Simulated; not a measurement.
# CH5OSSi radical: a spread of methods and bases

Aim: run CH5OSSi radical under a spread of inputs, and see what each costs and gives.

Method: the settings change from run to run; program: unnamed code, Gaussian basis.

## Step 1: The molecule

The geometry comes from an earlier relaxation with PBE0-D4 in a triple-zeta def2 set; it is a stationary point, not always the lowest conformer.

SMILES `CO[SiH]S`, 9 atoms, charge 0, spin multiplicity 2.

Atoms are counted from 1 here; the program's logs count them from 0.

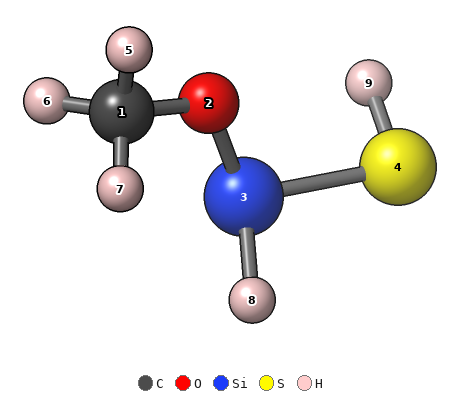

The geometry (carbon dark grey, oxygen red, silicon blue, sulfur yellow, hydrogen pink); atoms are numbered from 1 in the order of the file.

## Step 2: revPBE0/cc-pVDZ

This run has charge +1, multiplicity 1.

Contents of in.yaml:

```yaml
crystal:
  periodic: [false, false, false]
  atoms:
    - {symbol: C, position_ang: [-1.412664, 0.428349, 0.542316]}
    - {symbol: O, position_ang: [-0.008768, 0.349576, 0.417959]}
    - {symbol: Si, position_ang: [0.752235, -0.372083, -0.848616]}
    - {symbol: S, position_ang: [2.806361, -0.689023, -0.397105]}
    - {symbol: H, position_ang: [-1.644360, 0.697786, 1.573673]}
    - {symbol: H, position_ang: [-1.825727, 1.194570, -0.120983]}
    - {symbol: H, position_ang: [-1.893231, -0.530143, 0.315493]}
    - {symbol: H, position_ang: [0.182413, -1.739538, -1.067845]}
    - {symbol: H, position_ang: [3.132239, 0.614209, -0.432093]}
basis:
  gaussian: {orbitals: cc-pVDZ}
total_charge: 1
hamiltonian: {xc: {name: revPBE0}}
output: {forces: true}
```

On the command line:

```
$ dft run in.yaml --threads 4 --pin off --events-out ev --progress --plain --max-ram 10444MiB
```

Standard output, cut to the lines that bear on the results:

```text
Functional definition: revPBE0
  name "revPBE0"
  cite "Zhang & Yang, Phys. Rev. Lett. 80, 890 (1998) doi:10.1103/PhysRevLett.80.890"
  cite "Adamo & Barone, J. Chem. Phys. 110, 6158 (1999) doi:10.1063/1.478522"
  cite "Perdew, Burke & Ernzerhof, Phys. Rev. Lett. 77, 3865 (1996) doi:10.1103/PhysRevLett.77.3865"
[...]
851 factors; integrals over basis functions are off by at most 1.2e-3 eV
[...]
mean field -21866.14494508 eV, -803.5660053262 hartree, gradient 2.6e-5 eV, S^2 0.000000; 0 other end points of the search recorded, 0 dependent functions left out
[...]
reference -21866.14497831 eV, -803.5660065474 hartree; 24, 24 occupied and 65, 65 virtual orbitals, 851 factors
Total energy: -21866.14497831 eV, -803.5660065474 hartree
Atom 0 at    -1.412664     0.428349     0.542316 Å, force    -1.308606     0.045468     0.149958 eV/Å
Atom 1 at    -0.008768     0.349576     0.417959 Å, force     0.698501     0.603278    -1.183131 eV/Å
Atom 2 at     0.752235    -0.372083    -0.848616 Å, force     1.359571    -1.876739     2.424890 eV/Å
Atom 3 at     2.806361    -0.689023    -0.397105 Å, force    -0.660874     0.288432    -1.061406 eV/Å
Atom 4 at    -1.644360     0.697786     1.573673 Å, force     0.109587     0.111667     0.251635 eV/Å
Atom 5 at    -1.825727     1.194570    -0.120983 Å, force    -0.007621     0.239473    -0.025439 eV/Å
Atom 6 at    -1.893231    -0.530143     0.315493 Å, force    -0.014013    -0.219483    -0.055705 eV/Å
Atom 7 at     0.182413    -1.739538    -1.067845 Å, force    -0.447476     0.339239    -0.816060 eV/Å
Atom 8 at     3.132239     0.614209    -0.432093 Å, force     0.270931     0.468665     0.315259 eV/Å
Dipole moment:    -0.341820     0.168330    -0.461444 e Å
```

It took 1.1 s on 4 threads of AMD EPYC 7B13, shared host.

Largest force 3.354 eV/Å.

## Step 3: wB97X/def2-mTZVP

Set apart from the defaults: atoms shaken by 0.03 Å.

Contents of in.yaml:

```yaml
crystal:
  periodic: [false, false, false]
  atoms:
    - {symbol: C, position_ang: [-1.426479, 0.429808, 0.539831]}
    - {symbol: O, position_ang: [-0.011756, 0.370438, 0.415216]}
    - {symbol: Si, position_ang: [0.769168, -0.384707, -0.865736]}
    - {symbol: S, position_ang: [2.773165, -0.649339, -0.396042]}
    - {symbol: H, position_ang: [-1.671419, 0.648425, 1.580903]}
    - {symbol: H, position_ang: [-1.855006, 1.186175, -0.098158]}
    - {symbol: H, position_ang: [-1.912901, -0.570005, 0.355937]}
    - {symbol: H, position_ang: [0.188486, -1.702957, -1.077062]}
    - {symbol: H, position_ang: [3.183643, 0.605889, -0.459084]}
basis:
  gaussian: {orbitals: def2-mTZVP}
magnetization: {spin_polarized: true, initial_magnetization: 1}
hamiltonian: {xc: {name: wB97X}}
output: {forces: true}
```

The command is unchanged.

Standard output, cut to the lines that bear on the results:

```text
Functional definition: wB97X
  name "wB97X"
  cite "Chai & Head-Gordon, J. Chem. Phys. 128, 084106 (2008) doi:10.1063/1.2834918"
  cite "Becke, J. Chem. Phys. 107, 8554 (1997) doi:10.1063/1.475007"
[...]
  # The coefficients of nought are those of the uniform gas.
[...]
      + exact_x_lr(omega)
[...]
      + integral(e_c_pw_opposite_spin*poly(b97_u_opposite, 1, cos1, cos2, cos3, cos4))
945 factors; integrals over basis functions are off by at most 1.0e-3 eV
309 factors; integrals over basis functions are off by at most 1.0e-5 eV
[...]
mean field -21878.71937942 eV, -804.0281072649 hartree, gradient 1.6e-5 eV, S^2 0.752734; 0 other end points of the search recorded, 0 dependent functions left out
[...]
reference -21878.71934873 eV, -804.0281061372 hartree; 25, 24 occupied and 77, 78 virtual orbitals, 945 factors
Total energy: -21878.71934873 eV, -804.0281061372 hartree
Atom 0 at    -1.426479     0.429808     0.539831 Å, force    -0.132311    -1.371136     0.521020 eV/Å
Atom 1 at    -0.011756     0.370438     0.415216 Å, force     0.017256    -0.279605    -0.449893 eV/Å
Atom 2 at     0.769168    -0.384707    -0.865736 Å, force    -1.015085     1.276322     0.338701 eV/Å
Atom 3 at     2.773165    -0.649339    -0.396042 Å, force     0.827414    -1.024641     0.271072 eV/Å
Atom 4 at    -1.671419     0.648425     1.580903 Å, force     0.154031     0.264949    -0.040158 eV/Å
Atom 5 at    -1.855006     1.186175    -0.098158 Å, force    -0.188687     0.244346    -0.315933 eV/Å
Atom 6 at    -1.912901    -0.570005     0.355937 Å, force     0.461691     0.826532    -0.205578 eV/Å
Atom 7 at     0.188486    -1.702957    -1.077062 Å, force    -0.176681    -0.642621    -0.046179 eV/Å
Atom 8 at     3.183643     0.605889    -0.459084 Å, force     0.052371     0.705853    -0.073053 eV/Å
Dipole moment:    -0.317415     0.178977    -0.076488 e Å
```

Wall time 4.2 s (4 threads of AMD EPYC 7B13, shared host).

Largest force 1.666 eV/Å, dipole 1.79 D, ⟨S²⟩ 0.753.

## Step 4: HF/pcseg-2

Options: the search for lower states set to off.

Contents of in.yaml:

```yaml
crystal:
  periodic: [false, false, false]
  atoms:
    - {symbol: C, position_ang: [-1.412664, 0.428349, 0.542316]}
    - {symbol: O, position_ang: [-0.008768, 0.349576, 0.417959]}
    - {symbol: Si, position_ang: [0.752235, -0.372083, -0.848616]}
    - {symbol: S, position_ang: [2.806361, -0.689023, -0.397105]}
    - {symbol: H, position_ang: [-1.644360, 0.697786, 1.573673]}
    - {symbol: H, position_ang: [-1.825727, 1.194570, -0.120983]}
    - {symbol: H, position_ang: [-1.893231, -0.530143, 0.315493]}
    - {symbol: H, position_ang: [0.182413, -1.739538, -1.067845]}
    - {symbol: H, position_ang: [3.132239, 0.614209, -0.432093]}
basis:
  gaussian: {orbitals: pcseg-2}
magnetization: {spin_polarized: true, initial_magnetization: 1}
hamiltonian: {xc: {name: HF}}
scf: {lower_state_search: off}
output: {forces: true}
```

Launched as before.

Standard output, cut to the lines that bear on the results:

```text
Functional definition: HF
  name "HF"
  cite "Fock, Z. Phys. 61, 126 (1930) doi:10.1007/BF01340294"
  parent pbe
[...]
1354 factors; their error is unknown
[...]
mean field -21828.76250496 eV, -802.1922259907 hartree, gradient 3.0e-6 eV, S^2 0.755660; 0 other end points of the search recorded, 0 dependent functions left out
[...]
reference -21828.76250496 eV, -802.1922259907 hartree; 25, 24 occupied and 173, 174 virtual orbitals, 1354 factors
Total energy: -21828.76250496 eV, -802.1922259907 hartree
Atom 0 at    -1.412664     0.428349     0.542316 Å, force    -0.058974     0.074917     0.157653 eV/Å
Atom 1 at    -0.008768     0.349576     0.417959 Å, force    -0.158613    -0.345615    -0.688966 eV/Å
Atom 2 at     0.752235    -0.372083    -0.848616 Å, force    -0.511606    -0.103852     0.623213 eV/Å
Atom 3 at     2.806361    -0.689023    -0.397105 Å, force     0.194445     0.503657    -0.036429 eV/Å
Atom 4 at    -1.644360     0.697786     1.573673 Å, force     0.081969    -0.105306    -0.403632 eV/Å
Atom 5 at    -1.825727     1.194570    -0.120983 Å, force     0.179691    -0.281133     0.227412 eV/Å
Atom 6 at    -1.893231    -0.530143     0.315493 Å, force     0.210391     0.352879     0.087254 eV/Å
Atom 7 at     0.182413    -1.739538    -1.067845 Å, force     0.077107     0.324965    -0.006114 eV/Å
Atom 8 at     3.132239     0.614209    -0.432093 Å, force    -0.014410    -0.420512     0.039610 eV/Å
Dipole moment:    -0.410643     0.204072    -0.109118 e Å
Checks for a lower state left out: stability, starts, cluster_reference, orbital_swaps, neighbouring_geometries, increment
```

It took 2.1 s on 4 threads of AMD EPYC 7B13, shared host; peak memory 0.54 GiB.

Largest force 0.813 eV/Å, dipole 2.26 D, ⟨S²⟩ 0.756.

## Step 5: wB97/6-31G

Set apart from the defaults: charge +1, multiplicity 1, unrestricted orbitals, density fitting with cc-pVTZ-jkfit.

Changes to in.yaml since step 4:

```diff
@@ -13,6 +13,6 @@
 basis:
-  gaussian: {orbitals: pcseg-2}
-magnetization: {spin_polarized: true, initial_magnetization: 1}
-hamiltonian: {xc: {name: HF}}
-scf: {lower_state_search: off}
+  gaussian: {orbitals: 6-31G, fitting: {mean_field: cc-pVTZ-jkfit}}
+total_charge: 1
+magnetization: {spin_polarized: true, initial_magnetization: 0}
+hamiltonian: {xc: {name: wB97}}
 output: {forces: true}
```

Launched as before.

Standard output, cut to the lines that bear on the results:

```text
Functional definition: wB97
  name "wB97"
  cite "Chai & Head-Gordon, J. Chem. Phys. 128, 084106 (2008) doi:10.1063/1.2834918"
  cite "Becke, J. Chem. Phys. 107, 8554 (1997) doi:10.1063/1.475007"
[...]
  # The coefficients of nought are those of the uniform gas.
[...]
      + integral(e_c_pw_opposite_spin*poly(b97_u_opposite, 1, cos1, cos2, cos3, cos4))
550 factors; integrals over basis functions are off by at most 1.8e-3 eV
550 factors; integrals over basis functions are off by at most 1.7e-6 eV
[...]
mean field -21864.97149437 eV, -803.5228818083 hartree, gradient 4.6e-5 eV, S^2 0.000000; 1 other end points of the search recorded, 0 dependent functions left out
[...]
reference -21864.97148579 eV, -803.5228814927 hartree; 24, 24 occupied and 30, 30 virtual orbitals, 550 factors
Total energy: -21864.97148579 eV, -803.5228814927 hartree
Atom 0 at    -1.412664     0.428349     0.542316 Å, force    -2.445663     0.334624     0.688780 eV/Å
Atom 1 at    -0.008768     0.349576     0.417959 Å, force     0.844387     0.959223    -0.725540 eV/Å
Atom 2 at     0.752235    -0.372083    -0.848616 Å, force     1.216478    -2.627969     1.341582 eV/Å
Atom 3 at     2.806361    -0.689023    -0.397105 Å, force    -0.087085     0.370882    -0.921098 eV/Å
Atom 4 at    -1.644360     0.697786     1.573673 Å, force     0.121111     0.032595    -0.034203 eV/Å
Atom 5 at    -1.825727     1.194570    -0.120983 Å, force     0.079907     0.077899     0.103246 eV/Å
Atom 6 at    -1.893231    -0.530143     0.315493 Å, force     0.077925    -0.096376    -0.015996 eV/Å
Atom 7 at     0.182413    -1.739538    -1.067845 Å, force    -0.507099     0.419237    -0.842696 eV/Å
Atom 8 at     3.132239     0.614209    -0.432093 Å, force     0.700040     0.529885     0.405926 eV/Å
Dipole moment:    -0.532677     0.236016    -0.593118 e Å
```

It took 2.3 s on 4 threads of AMD EPYC 7B13, shared host.

Largest force 3.192 eV/Å, ⟨S²⟩ 0.000.

(Part 1 of 2 ends here.)
